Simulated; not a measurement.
**Single-point calculation, with input and output: C₂H₅OSi (charge +1)**

System: C₂H₅OSi, charge +1.
Method: RKS PBE0-D4/def2-TZVPP.

The geometry comes from this level: PBE0-D4/def2-TZVP.

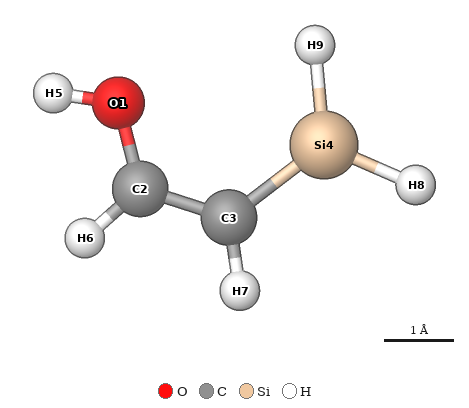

The structure (ball-and-stick view, seen on its broad side; atoms are numbered from 1 in the order of the input). Bond lengths as drawn: C–C 1.37 Å, C–H 1.08 to 1.09 Å, C–O 1.30 Å, C–Si 1.76 Å, H–O 0.97 Å and H–Si 1.47 Å.

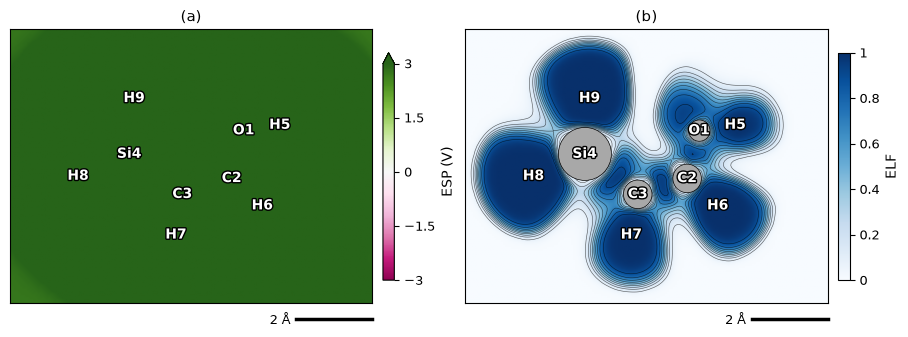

(a) electrostatic potential; (b) ELF on the molecular plane. Grey discs, where drawn, cover atomic cores. Atoms in the plane: O, C, Si and H. C–Si (1.76 Å): the ELF peaks at about 0.95 between the atoms, which marks localised, shared-pair bonding. O–H (0.97 Å): the ELF climbs to about 1 towards the hydrogen, as it does in any bond to H; a covalent bond by its length. The potential has no marked negative region in this plane.

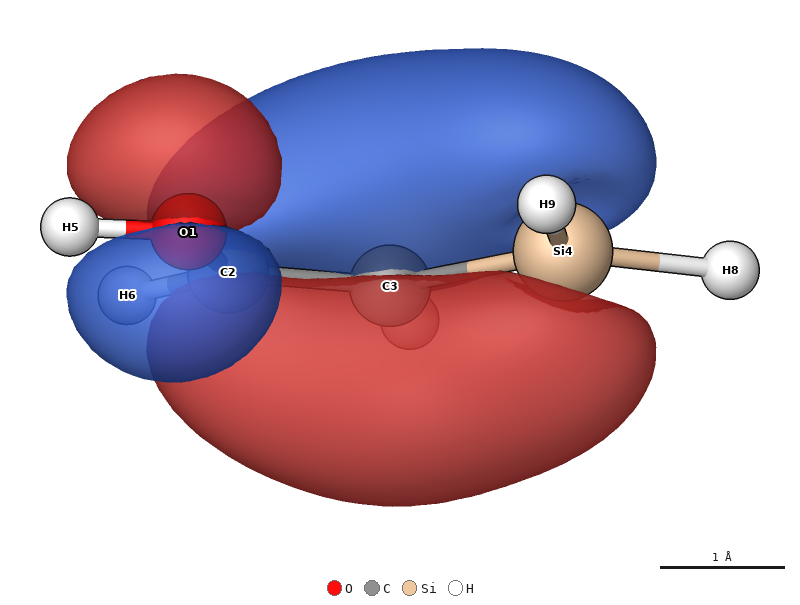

One frontier orbital at ±0.08 Å⁻³ᐟ² (blue and red are the two phases), seen from the side. The HOMO, at −13.10 eV.

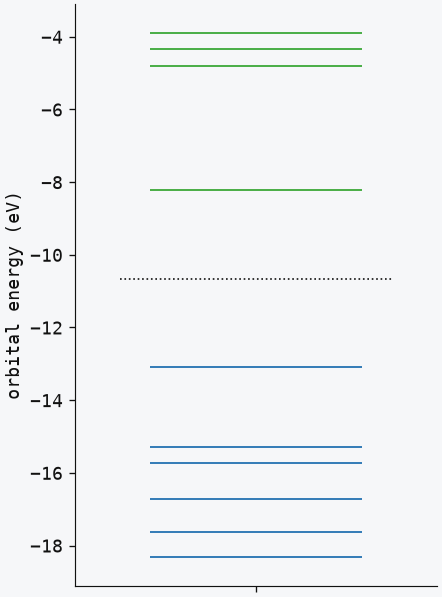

Orbital energies near the frontier; the dotted line parts filled from empty levels, and levels within 0.02 eV of each other stand side by side. Highest filled −13.10 eV, lowest empty −8.22 eV, 4.88 eV apart.

The input and output of the run follow.

Input
```yaml
crystal:
  periodic: [false, false, false]
  atoms:
    - {symbol: O, position_ang: [0.332452, 0.302242, -1.654598]}
    - {symbol: C, position_ang: [0.177872, 1.017552, -0.577252]}
    - {symbol: C, position_ang: [-0.271231, 0.476880, 0.599005]}
    - {symbol: Si, position_ang: [-0.694455, -1.212877, 0.826975]}
    - {symbol: H, position_ang: [0.655469, 0.818669, -2.405707]}
    - {symbol: H, position_ang: [0.421496, 2.077700, -0.643139]}
    - {symbol: H, position_ang: [-0.364635, 1.159343, 1.436896]}
    - {symbol: H, position_ang: [-1.164456, -1.659793, 2.146905]}
    - {symbol: H, position_ang: [-0.595109, -2.200113, -0.258912]}
basis:
  gaussian: {orbitals: def2-TZVPP}
total_charge: 1
hamiltonian: {xc: pbe0, dispersion: d4}
output: {orbitals: {seedname: orbitals}}
```

Command:
```bash
dft run in.yaml --threads 2 --pin off --events-out ev --progress --plain --max-ram 4352MiB
```

The program's output
```
Functional definition: PBE0
  name "PBE0"
  cite "Adamo & Barone, J. Chem. Phys. 110, 6158 (1999) doi:10.1063/1.478522"
  cite "Perdew, Burke & Ernzerhof, Phys. Rev. Lett. 77, 3865 (1996) doi:10.1103/PhysRevLett.77.3865"
  parent pbe
  parameter a = 0.25
  parameter kappa = 0.804
  parameter beta = 0.06672455060314922
  exchange = (1 - a)*pbe_x(kappa = kappa, mu = beta*pi^2/3) + a*exact_x
  correlation = pbe_c(beta = beta)
1097 factors; their error is unknown
mean field evaluation 1: about -12051.6449 eV, gradient 8.1e1 eV
mean field evaluation 2: about -12018.5433 eV, gradient 1.3e2 eV
mean field evaluation 4: about -12064.8466 eV, gradient 1.4e1 eV
mean field evaluation 8: about -12065.2879 eV, gradient 1.1e-1 eV
mean field evaluation 16: about -12065.3089 eV, gradient 2.5e-4 eV
mean field -12065.30885192 eV, -443.3919221481 hartree, gradient 6.0e-5 eV, S^2 0.000000; 0 other end points of the search recorded, 0 dependent functions left out
reference -12065.30888180 eV, -443.3919232461 hartree; 19, 19 occupied and 186, 186 virtual orbitals, 1097 factors
Total energy: -12065.43276635 eV, -443.3964759192 hartree
```

Key numbers

| quantity | value |
| --- | --- |
| outcome | converged |
| total energy | −12065.4328 eV |
| mean-field energy | −12065.3089 eV |
| dispersion energy | −0.1239 eV |
| SCF solution under orbital rotations | stable |
| HOMO | −13.10 eV |
| LUMO | −8.22 eV |
| hardware | 2 threads of Arm Neoverse V1, 95 GiB of memory available, shared host |
| wall time | 3.5 s (CPU time 6.6 s) |
| peak memory | 0.37 GiB |
